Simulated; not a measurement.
# PbS (Cmcm): scan of the energy under strain from a Python script

The task is a scan of the energy under strain, for PbS (Cmcm).

Program: the Python package of the program. Level of theory: DFT PBEsol, plane waves, PAW. These are calculated values, not measurements.

## (1) The structure

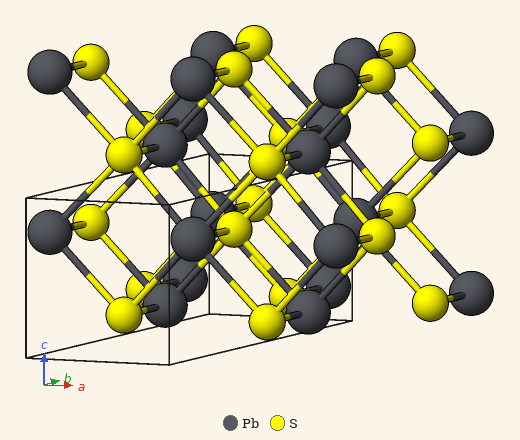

The starting structure, viewed slightly off an axis; lead dark grey, sulfur yellow. 2×1×2 cells are drawn. The cell is the conventional one. Atoms on cell faces are repeated.

The script holds or builds the structure itself.

## (2) Script

Input file pbs_strain.py:

```python
# -*- coding: utf-8 -*-
"""Energy of PbS under shear strain, ions carried with the cell."""

from dataclasses import dataclass

import dft as az
import numpy as np


@dataclass
class Settings:
    functional: str = "pbesol"
    occupations: str = "gaussian"
    sigma: float = 0.02
    cutoff: int = 520
    kmesh: tuple[int, ...] = (6, 6, 6)


opts = Settings()

VECTORS = np.array([
    [2.07995269, -5.99129686, 0.0],
    [2.07995269, 5.99129686, 0.0],
    [0.0, 0.0, 4.27932094],
])
SITES = [
    ("Pb", [0.86943665, 0.13056335, 0.75]),
    ("Pb", [0.13056335, 0.86943665, 0.25]),
    ("S", [0.64520291, 0.35479709, 0.75]),
    ("S", [0.35479709, 0.64520291, 0.25]),
]


def on_lattice(cell):
    crystal = az.Crystal(lattice=az.Lattice.of(cell))
    for symbol, position in SITES:
        crystal = crystal.atom(symbol, position)
    return crystal


def main():
    # clamped ions: the fractional positions stay as typed
    values = np.linspace(-0.01, 0.01, 5)
    energies = []
    for d in values:
        strain = np.array([[0, d / 2, 0], [d / 2, 0, 0], [0, 0, 0]])
        cell = VECTORS @ (np.eye(3) + strain)
        base = (
            on_lattice(cell).calculation()
            .functional(opts.functional)
            .pseudopotentials("paw")
            .occupations(opts.occupations, width=opts.sigma)
            .basis(opts.cutoff)
            .kpoints(*opts.kmesh)
        )
        summary = base.run(threads=1, pin="off").report
        energies.append(summary["free_energy_ev"] / len(SITES))
        print(f"d = {d:+.4f}  F = {energies[-1]:.5f} eV/atom")
    energies = np.array(energies)

    for value, e in zip(values, energies):
        print(f"strain {value:7.3f}   E - Emin = {1000 * (e - energies.min()):9.3f} meV/atom")
    np.savetxt("strain.csv", np.column_stack([values, energies]), fmt="%.6f", delimiter=",", header="strain,energy_eV_per_atom")
    curvature = 2 * np.polyfit(values, energies, 3)[1]
    volume = abs(np.linalg.det(VECTORS)) / len(SITES)
    print(f"d2E/dd2 over the volume: {curvature / volume * 160.21766:.1f} GPa")


if __name__ == "__main__":
    main()
```

## (3) The run

On the command line:

```sh
> python pbs_strain.py
```

Log:

```text
d = -0.0100  F = -6320.42147 eV/atom
d = -0.0050  F = -6320.42155 eV/atom
d = +0.0000  F = -6320.42157 eV/atom
d = +0.0050  F = -6320.42155 eV/atom
d = +0.0100  F = -6320.42147 eV/atom
strain  -0.010   E - Emin =     0.099 meV/atom
strain  -0.005   E - Emin =     0.025 meV/atom
strain   0.000   E - Emin =     0.000 meV/atom
strain   0.005   E - Emin =     0.025 meV/atom
strain   0.010   E - Emin =     0.099 meV/atom
d2E/dd2 over the volume: 11.9 GPa
```

Run time: 48 s. Hardware: 1 thread of Arm Neoverse V1, shared host; peak memory 0.57 GiB.

strain.csv, as written:

```csv
# strain,energy_eV_per_atom
-0.010000,-6320.421471
-0.005000,-6320.421546
0.000000,-6320.421571
0.005000,-6320.421546
0.010000,-6320.421471
```

## (4) The runs side by side

From the records of these 5 runs:

| run | strain | energy from run 3 (meV/atom) | SCF cycles | CPU time (s) |
| --- | --- | --- | --- | --- |
| 1 | -0.010 | 0.10 | 6 | 9.9 |
| 2 | -0.005 | 0.02 | 6 | 10 |
| 3 | 0.000 | 0.00 | 6 | 6.5 |
| 4 | 0.005 | 0.02 | 6 | 9.9 |
| 5 | 0.010 | 0.10 | 6 | 9.8 |

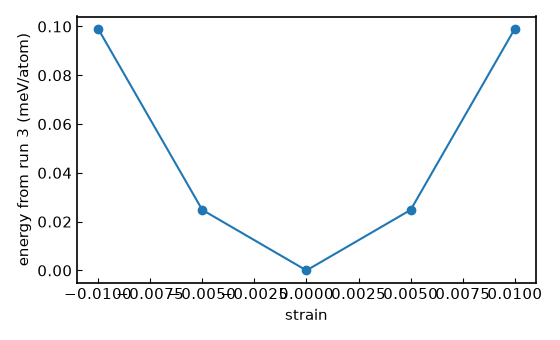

Energy against strain; lines join the points.

## (5) Results

```
                  quantity          value
curvature under the strain       11.9 GPa
             runs compared              5
           range of energy  0.10 meV/atom
      lowest point, strain          0.000
```

In words: Against the unstrained cell the energy per atom changes by +0.10 meV at one end of the scan and +0.10 meV at the other, and its second derivative over the volume is 11.9 GPa. What to keep in mind:
- The curvature belongs to this strain pattern and to the cell's stress; it equals a single elastic constant only for simple patterns.
- Spin-orbit coupling, which matters for elements this heavy, is left out.
- This cell is a computed structure, which may not be the phase found in nature.
- The ions keep their fractional positions (clamped ions).
